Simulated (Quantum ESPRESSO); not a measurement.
# Angle-resolved view of the (111) face of fcc Cu (8-atom slab), part 2 of 3

Aim: the bands that angle-resolved photoemission would see on the (111) face of fcc Cu (8-atom slab), and the vacuum level.

From the literature, measured:
- Work function, clean Cu(111) surface: 4.7 eV (secondary electron cutoff in photoemission; sputtered and annealed single crystal; 300 K). “Interplay of Adsorption Geometry and Work Function Evolution at the TCNE/Cu(111) Interface”, 2023, pmc:10749461.
- Band energy, onset of the Cu(111) surface state relative to the Fermi level (sample bias): -0.6 V (scanning tunnelling spectroscopy; sputtered and annealed single-crystal surface; 4.5 K; approximate start of the surface-state step in a dI/dV spectrum, given as sample bias; not a fitted band minimum). “Realization of large-area ultraflat chiral blue phosphorene”, 2024, pmc:10850065.
- Work function, clean Cu(111): 4.95 eV (clean metal surface, literature; Literature value cited from prior work). Quoted in “Low-Energy Electron Reflectivity of Graphene on Copper and other Substrates”, 2013, arxiv:1303.2904.

Quantum ESPRESSO 7.5; DFT, PBEsol, plane waves, ultrasoft GBRV pseudopotentials, scalar-relativistic.

So far: Starting point; Relaxing the atoms.

### 3. Self-consistent run

The self-consistent run comes first.

scf.in reads:

```
&control
  calculation = 'scf'
  prefix = 'pes'
  outdir = './tmp'
  pseudo_dir = './pp'
  tprnfor = .true.
/
&system
  ibrav = 0
  nat = 8
  ntyp = 1
  ecutwfc = 40.0
  ecutrho = 200.0
  occupations = 'smearing'
  nbnd = 84
  smearing = 'fd'
  degauss = 0.00367
/
&electrons
  conv_thr = 4.8e-08
  mixing_beta = 0.3
  electron_maxstep = 120
  mixing_mode = 'local-TF'
/
ATOMIC_SPECIES
Cu 63.5460 cu_pbesol_v1.2.uspp.F.UPF
CELL_PARAMETERS angstrom
 2.556191030 0.000000000 0.000000000
 1.278095520 2.213725340 0.000000000
 0.000000000 0.000000000 28.609848630
ATOMIC_POSITIONS crystal
Cu 0.000000000 0.000000000 0.748733810
Cu 0.666666670 0.666666670 0.678180180
Cu 0.333333330 0.333333330 0.607441710
Cu 0.000000000 0.000000000 0.536475570
Cu 0.666666670 0.666666670 0.463524430
Cu 0.333333330 0.333333330 0.392558290
Cu 0.000000000 0.000000000 0.321819820
Cu 0.666666670 0.666666670 0.251266190
K_POINTS automatic
18 18 1 0 0 0
```

Command:

```sh
> OMP_NUM_THREADS=1 mpirun -n 4 pw.x -nk 4 -in scf.in > scf.out
```

The log of the run:

```text
[banner, memory and clock lines left out]
Program PWSCF v.7.5 starts

          URL

     Message from routine setup:
     using ibrav=0 with symmetry is DISCOURAGED, use correct ibrav instead

     G-vector sticks info

     bravais-lattice index     =            0
     lattice parameter (alat)  =       4.8305  a.u.
     unit-cell volume          =    1092.5195 (a.u.)^3
     number of atoms/cell      =            8
     number of atomic types    =            1
     number of electrons       =       152.00
     number of Kohn-Sham states=           84
     kinetic-energy cutoff     =      40.0000  Ry
     charge density cutoff     =     200.0000  Ry
     scf convergence threshold =      4.8E-08
     mixing beta               =       0.3000
     number of iterations used =            8  local-TF  mixing
     Exchange-correlation= SLA  PW   PSX  PSC
                           (   1   4  10   8   0   0   0)

     celldm(1)=   4.830501  celldm(2)=   0.000000  celldm(3)=   0.000000
     celldm(4)=   0.000000  celldm(5)=   0.000000  celldm(6)=   0.000000

     crystal axes: (cart. coord. in units of alat)
               a(1) = (   1.000000   0.000000   0.000000 )
               a(2) = (   0.500000   0.866025   0.000000 )
               a(3) = (   0.000000   0.000000  11.192375 )

     reciprocal axes: (cart. coord. in units 2 pi/alat)
               b(1) = (  1.000000 -0.577351  0.000000 )
               b(2) = (  0.000000  1.154701  0.000000 )
               b(3) = (  0.000000  0.000000  0.089347 )

     PseudoPot. # 1 for Cu read from file:
     ./pp/cu_pbesol_v1.2.uspp.F.UPF
     Pseudo is Ultrasoft + core correction, Zval = 19.0
     Generated by new atomic code, or converted to UPF format
     Using radial grid of  867 points,  6 beta functions with:
                l(1) =   0
                l(2) =   0
                l(3) =   1
                l(4) =   1
                l(5) =   2
                l(6) =   2
     Q(r) pseudized with  8 coefficients,  rinner =    1.150   1.150   1.150
                                                       1.150   1.150

     atomic species   valence    mass     pseudopotential
     Cu               19.00    63.54600     Cu( 1.00)

     12 Sym. Ops., with inversion, found ( 6 have fractional translation)

   Cartesian axes

     site n.     atom                  positions (alat units)
         1        Cu     tau(   1) = (   0.0000000   0.0000000   8.3801096  )
         2        Cu     tau(   2) = (   1.0000000   0.5773500   7.5904469  )
         3        Cu     tau(   3) = (   0.5000000   0.2886750   6.7987154  )
         4        Cu     tau(   4) = (   0.0000000   0.0000000   6.0044358  )
         5        Cu     tau(   5) = (   1.0000000   0.5773500   5.1879393  )
         6        Cu     tau(   6) = (   0.5000000   0.2886750   4.3936596  )
         7        Cu     tau(   7) = (   0.0000000   0.0000000   3.6019281  )
         8        Cu     tau(   8) = (   1.0000000   0.5773500   2.8122654  )

     number of k points=    37  Fermi-Dirac smearing, width (Ry)=  0.0037
                       cart. coord. in units 2pi/alat
        k(    1) = (   0.0000000   0.0000000   0.0000000), wk =   0.0061728
        k(    2) = (   0.0000000   0.0641501   0.0000000), wk =   0.0370370
        k(    3) = (   0.0000000   0.1283001   0.0000000), wk =   0.0370370
        k(    4) = (   0.0000000   0.1924502   0.0000000), wk =   0.0370370
        k(    5) = (   0.0000000   0.2566002   0.0000000), wk =   0.0370370
        k(    6) = (   0.0000000   0.3207503   0.0000000), wk =   0.0370370
        k(    7) = (   0.0000000   0.3849004   0.0000000), wk =   0.0370370
        k(    8) = (   0.0000000   0.4490504   0.0000000), wk =   0.0370370
        k(    9) = (   0.0000000   0.5132005   0.0000000), wk =   0.0370370
        k(   10) = (   0.0000000  -0.5773505   0.0000000), wk =   0.0185185
        k(   11) = (   0.0555556   0.0962251   0.0000000), wk =   0.0370370
        k(   12) = (   0.0555556   0.1603751   0.0000000), wk =   0.0740741
        k(   13) = (   0.0555556   0.2245252   0.0000000), wk =   0.0740741
        k(   14) = (   0.0555556   0.2886753   0.0000000), wk =   0.0740741
        k(   15) = (   0.0555556   0.3528253   0.0000000), wk =   0.0740741
        k(   16) = (   0.0555556   0.4169754   0.0000000), wk =   0.0740741
[...]
k(   30) = (   0.1666667  -0.6094256   0.0000000), wk =   0.0740741
        k(   31) = (   0.2222222   0.3849004   0.0000000), wk =   0.0370370
        k(   32) = (   0.2222222  -0.7056507   0.0000000), wk =   0.0740741
        k(   33) = (   0.2222222  -0.6415006   0.0000000), wk =   0.0740741
        k(   34) = (   0.2222222  -0.5773505   0.0000000), wk =   0.0370370
        k(   35) = (   0.2777778  -0.6735756   0.0000000), wk =   0.0370370
        k(   36) = (   0.2777778  -0.6094256   0.0000000), wk =   0.0740741
        k(   37) = (   0.3333333  -0.5773505   0.0000000), wk =   0.0123457

     Dense  grid:    52059 G-vectors     FFT dimensions: (  24,  24, 243)

     Smooth grid:    37417 G-vectors     FFT dimensions: (  24,  24, 225)

     Initial potential from superposition of free atoms

     starting charge     144.0000, renormalised to     152.0000

     negative rho (up, down):  1.687E-04 0.000E+00
     Starting wfcs are  104 randomized atomic wfcs

     per-process dynamical memory:   107.6 Mb

     Self-consistent Calculation

     iteration #  1     ecut=    40.00 Ry     beta= 0.30
     Davidson diagonalization with overlap
     ethr =  1.00E-02,  avg # of iterations =  6.2

     negative rho (up, down):  2.521E-02 0.000E+00

     total energy              =   -3224.41111076 Ry
     estimated scf accuracy    <      73.07513262 Ry

     iteration #  2     ecut=    40.00 Ry     beta= 0.30
     Davidson diagonalization with overlap
     ethr =  1.00E-02,  avg # of iterations =  3.2

     negative rho (up, down):  2.543E-02 0.000E+00

     total energy              =   -3226.93393157 Ry
     estimated scf accuracy    <       5.10419569 Ry

     iteration #  3     ecut=    40.00 Ry     beta= 0.30
     Davidson diagonalization with overlap
     ethr =  3.36E-03,  avg # of iterations =  3.8

     negative rho (up, down):  1.147E-02 0.000E+00

     total energy              =   -3227.96570714 Ry
     estimated scf accuracy    <       0.06537345 Ry

     iteration #  4     ecut=    40.00 Ry     beta= 0.30
     Davidson diagonalization with overlap
     ethr =  4.30E-05,  avg # of iterations =  8.0

     negative rho (up, down):  1.350E-03 0.000E+00

     total energy              =   -3227.98499971 Ry
[...]
4.2389   4.2628   4.2877   4.3048   4.3223   4.3610   4.3695   4.3754
     4.3903   4.4951   4.5674   4.5858   4.5947   4.6063   4.9609   4.9859
[...]
7.2130  11.7735  11.7928  12.7426

          k = 0.0000 0.1283 0.0000 (  4637 PWs)   bands (ev):

  -105.0015-105.0009-104.9923-104.9907-104.9880-104.9835-104.6914-104.6914
[...]
7.8847  11.9798  12.0491  12.9758

          k = 0.0000 0.1925 0.0000 (  4629 PWs)   bands (ev):

  -104.9998-104.9993-104.9909-104.9896-104.9870-104.9826-104.6901-104.6901
[...]
8.7303  12.2860  12.5072  13.3898

          k = 0.0000 0.2566 0.0000 (  4650 PWs)   bands (ev):

  -104.9977-104.9973-104.9893-104.9882-104.9858-104.9817-104.6886-104.6886
[...]
9.6963  12.7168  13.1457  13.9972

          k = 0.0000 0.3208 0.0000 (  4664 PWs)   bands (ev):

  -104.9954-104.9951-104.9875-104.9869-104.9846-104.9807-104.6870-104.6870
[...]
10.7567  13.2662  13.9508  14.7640

          k = 0.0000 0.3849 0.0000 (  4666 PWs)   bands (ev):

  -104.9932-104.9930-104.9860-104.9856-104.9833-104.9798-104.6854-104.6854
[...]
11.8533  13.5920  14.0954  14.5502

          k = 0.0000 0.4491 0.0000 (  4664 PWs)   bands (ev):

  -104.9913-104.9912-104.9848-104.9846-104.9822-104.9792-104.6842-104.6842
[...]
12.1477  12.4961  12.9463  13.4910

          k = 0.0000 0.5132 0.0000 (  4682 PWs)   bands (ev):

  -104.9900-104.9900-104.9841-104.9840-104.9813-104.9788-104.6834-104.6834
[...]
11.3952  11.8850  12.4613  13.0469

          k = 0.0000-0.5774 0.0000 (  4688 PWs)   bands (ev):

  -104.9896-104.9895-104.9839-104.9838-104.9810-104.9787-104.6831-104.6831
[...]
11.2020  11.6859  12.2733  12.8649

          k = 0.0556 0.0962 0.0000 (  4633 PWs)   bands (ev):

  -105.0018-105.0012-104.9926-104.9909-104.9882-104.9837-104.6916-104.6916
[...]
7.6839  11.9180  11.9573  12.8966

          k = 0.0556 0.1604 0.0000 (  4621 PWs)   bands (ev):

  -105.0004-104.9999-104.9914-104.9900-104.9874-104.9830-104.6906-104.6906
[...]
8.4161  12.1643  12.3242  13.2216

          k = 0.0556 0.2245 0.0000 (  4644 PWs)   bands (ev):

  -104.9985-104.9981-104.9899-104.9888-104.9863-104.9821-104.6892-104.6892
[...]
9.3048  12.5337  12.8731  13.7359

          k = 0.0556 0.2887 0.0000 (  4650 PWs)   bands (ev):

  -104.9963-104.9960-104.9882-104.9874-104.9851-104.9811-104.6876-104.6876
[...]
10.3095  13.0344  13.5991  14.4389

          k = 0.0556 0.3528 0.0000 (  4664 PWs)   bands (ev):

  -104.9941-104.9938-104.9866-104.9861-104.9838-104.9801-104.6861-104.6861
[...]
11.3952  13.6026  14.4396  14.9793

          k = 0.0556 0.4170 0.0000 (  4663 PWs)   bands (ev):

  -104.9920-104.9919-104.9852-104.9850-104.9826-104.9794-104.6847-104.6847
[...]
12.3832  13.0588  13.4612  14.0571

          k = 0.0556 0.4811 0.0000 (  4681 PWs)   bands (ev):

[...]
k = 0.0556-0.6094 0.0000 (  4680 PWs)   bands (ev):

[...]
k = 0.1111 0.1925 0.0000 (  4619 PWs)   bands (ev):

[...]
k = 0.1111 0.2566 0.0000 (  4637 PWs)   bands (ev):

[...]
k = 0.1111 0.3208 0.0000 (  4641 PWs)   bands (ev):

[...]
k = 0.1111 0.3849 0.0000 (  4653 PWs)   bands (ev):

[...]
k = 0.1111 0.4491 0.0000 (  4670 PWs)   bands (ev):

[...]
k = 0.1111-0.6415 0.0000 (  4687 PWs)   bands (ev):

[...]
k = 0.1111-0.5774 0.0000 (  4688 PWs)   bands (ev):

[...]
k = 0.1667 0.2887 0.0000 (  4645 PWs)   bands (ev):

[...]
k = 0.1667 0.3528 0.0000 (  4650 PWs)   bands (ev):

[...]
k = 0.1667 0.4170 0.0000 (  4669 PWs)   bands (ev):

[...]
k = 0.1667-0.6736 0.0000 (  4697 PWs)   bands (ev):

[...]
k = 0.1667-0.6094 0.0000 (  4713 PWs)   bands (ev):

  -104.9888-104.9888-104.9835-104.9835-104.9804-104.9786-104.6826-104.6826
[...]
11.4824  12.0699  12.7466  13.4047

          k = 0.2222 0.3849 0.0000 (  4645 PWs)   bands (ev):

  -104.9911-104.9910-104.9847-104.9845-104.9820-104.9791-104.6840-104.6840
[...]
13.0523  14.5506  14.8724  14.9934

          k = 0.2222-0.7057 0.0000 (  4692 PWs)   bands (ev):

  -104.9896-104.9895-104.9839-104.9839-104.9810-104.9787-104.6831-104.6831
[...]
12.9225  13.2846  13.8051  14.2964

          k = 0.2222-0.6415 0.0000 (  4717 PWs)   bands (ev):

  -104.9886-104.9886-104.9835-104.9834-104.9802-104.9786-104.6825-104.6825
[...]
11.9072  12.5439  13.2160  13.8393

          k = 0.2222-0.5774 0.0000 (  4725 PWs)   bands (ev):

  -104.9882-104.9882-104.9833-104.9833-104.9799-104.9786-104.6822-104.6822
[...]
11.6540  12.3089  13.0385  13.6379

          k = 0.2778-0.6736 0.0000 (  4707 PWs)   bands (ev):

  -104.9885-104.9885-104.9834-104.9834-104.9801-104.9786-104.6824-104.6824
[...]
12.5934  12.7363  12.7647  13.1534

          k = 0.2778-0.6094 0.0000 (  4720 PWs)   bands (ev):

  -104.9879-104.9879-104.9832-104.9832-104.9795-104.9787-104.6821-104.6821
[...]
12.0812  12.2034  12.6277  12.7625

          k = 0.3333-0.5774 0.0000 (  4749 PWs)   bands (ev):

  -104.9877-104.9877-104.9831-104.9831-104.9790-104.9790-104.6819-104.6819
[...]
-62.5490 -62.5415 -62.5387 -62.5387 -62.5213 -62.5211 -62.5211 -62.5167
   -62.5071 -62.5071 -62.2721 -62.2721 -62.2711 -62.2711 -62.1901 -62.1901
     3.0904   3.1309   3.1309   3.1424   3.1941   3.1942   3.2374   3.2374
     3.2512   3.2512   3.3244   3.3257   3.3300   3.5230   3.5230   3.9044
     3.9664   3.9664   3.9944   4.1091   4.1091   4.5136   4.5149   4.5568
     4.5568   4.9494   4.9827   4.9827   5.0200   5.0200   5.1852   5.1989
     5.5060   5.5060   5.5532   5.6093   5.6093   5.6265   5.6569   5.6569
    10.4617  10.4617  10.5055  10.6162  10.6162  10.8501  10.9543  11.5758
    11.5758  12.3246  12.3246  12.4223

     the Fermi energy is     7.2778 ev

!    total energy              =   -3227.99796475 Ry
     estimated scf accuracy    <       0.00000003 Ry
     smearing contrib. (-TS)   =      -0.00136701 Ry
     internal energy E=F+TS    =   -3227.99659774 Ry

     The total energy is F=E-TS. E is the sum of the following terms:
     one-electron contribution =  -26490.21010078 Ry
     hartree contribution      =   13287.17716666 Ry
     xc contribution           =    -307.10790880 Ry
     ewald contribution        =   10282.14424517 Ry

     convergence has been achieved in  26 iterations

     negative rho (up, down):  8.031E-05 0.000E+00

     Forces acting on atoms (cartesian axes, Ry/au):

     atom    1 type  1   force =     0.00000000    0.00000000   -0.00011281
     atom    2 type  1   force =     0.00000000   -0.00000000    0.00188254
     atom    3 type  1   force =    -0.00000000   -0.00000000   -0.00054515
     atom    4 type  1   force =    -0.00000000   -0.00000000   -0.00815772
     atom    5 type  1   force =     0.00000000   -0.00000000    0.00815772
     atom    6 type  1   force =    -0.00000000   -0.00000000    0.00054515
     atom    7 type  1   force =    -0.00000000    0.00000000   -0.00188254
     atom    8 type  1   force =     0.00000000    0.00000000    0.00011281

     Total force =     0.011866     Total SCF correction =     0.000964

     XML data file, charge density, pseudopotentials, collected wavefunctions

                                        0.00s GPU  (    1354 calls)
```

Wall time 4.8 min (4 MPI ranks of Arm Neoverse V1, shared host); 19 min of CPU time.

This step gave:

```yaml
free_energy: -43919.1497 eV
fermi_energy: 7.278 eV
```

### 4. Planar potential and vacuum level

pp.x writes the bare plus Hartree potential and average.x takes its planar mean, whose flat part in the vacuum is the vacuum level.

pp.in reads:

```
&inputpp
  prefix = 'pes'
  outdir = './tmp'
  filplot = 'v.dat'
  plot_num = 11
/
```

average.in reads:

```
1
v.dat
1.0
400
3
3.779
```

Command:

```sh
> OMP_NUM_THREADS=1 pp.x -in pp.in > pp.out
> OMP_NUM_THREADS=1 average.x < average.in > average.out
```

The log of the run:

```text
[banner, memory and clock lines left out]
Program POST-PROC v.7.5 starts

          URL

     ./tmp/pes.save/

     IMPORTANT: XC functional enforced from input :
     Exchange-correlation= PBESOL
                           (   1   4  10   8   0   0   0)
     Any further DFT definition will be discarded
     Please, verify this is what you really want

     G-vector sticks info

     negative rho (up, down):  8.031E-05 0.000E+00

     Calling punch_plot, plot_num =  11
     Writing data to file  v.dat
     Message from routine chdens:
     namelist plot not found or invalid, exiting
```

The job ended after 1.4 s (1 MPI rank).

Numbers from this step:

```yaml
work_function_upper_face: 4.884 eV
work_function_lower_face: 4.884 eV
```

The planar mean, electrostatic potential oscillates, so the rows of the table below give means over windows of 2 Å about each position, cut where the curve ends. Its maxima inside the range that stand out by 2 % of the span (Å: eV): 8.2: -0.292, 10.2: -0.251, 12.2: -0.211, 14.3: 0.167, 16.4: -0.211, 18.4: -0.251, 20.4: -0.292. Its minima: 7.2: -23.9, 9.2: -24.2, 11.2: -24.2, 13.2: -24.1, 15.4: -24.1, 17.4: -24.2, 19.4: -24.2, 21.5: -23.9.

From the Fermi level. The planar mean, electrostatic potential by z; means over each step:

| z (Å) | planar mean, electrostatic potential (eV) |
| --- | --- |
| 1.00 | 4.88 |
| 3.00 | 4.88 |
| 5.00 | 4.51 |
| 7.00 | -9.84 |
| 9.00 | -10.4 |
| 11.00 | -10.4 |
| 13.00 | -10.4 |
| 15.00 | -10.2 |
| 17.00 | -10.3 |
| 19.00 | -10.4 |
| 21.00 | -10.3 |
| 23.00 | 3.00 |
| 25.00 | 4.87 |
| 27.00 | 4.88 |

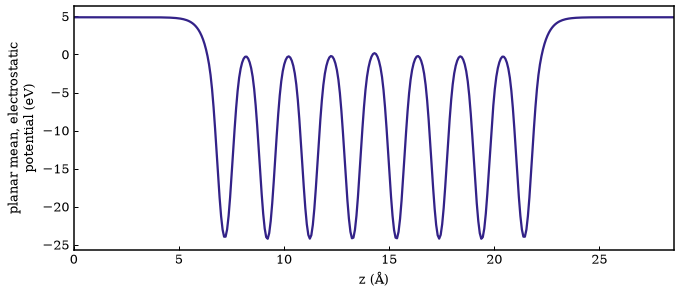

Planar mean, electrostatic potential against z.

[end of part 2 of 3]

[Logs are printed without paths, hosts, clocks, repeated set-up lines and the standing remarks that a program may print on its own settings, such as how far it seeks lower states.]

[Hosts, paths, dates, database ids (printed as entryN), source tags and the programs' standing remarks are cut or masked in the printed files.]

[Maps of the electrostatic potential energy from the unnamed code leave out the sawtooth potential of an applied field or a dipole correction, so their vacuum need not be flat; work functions include it.]
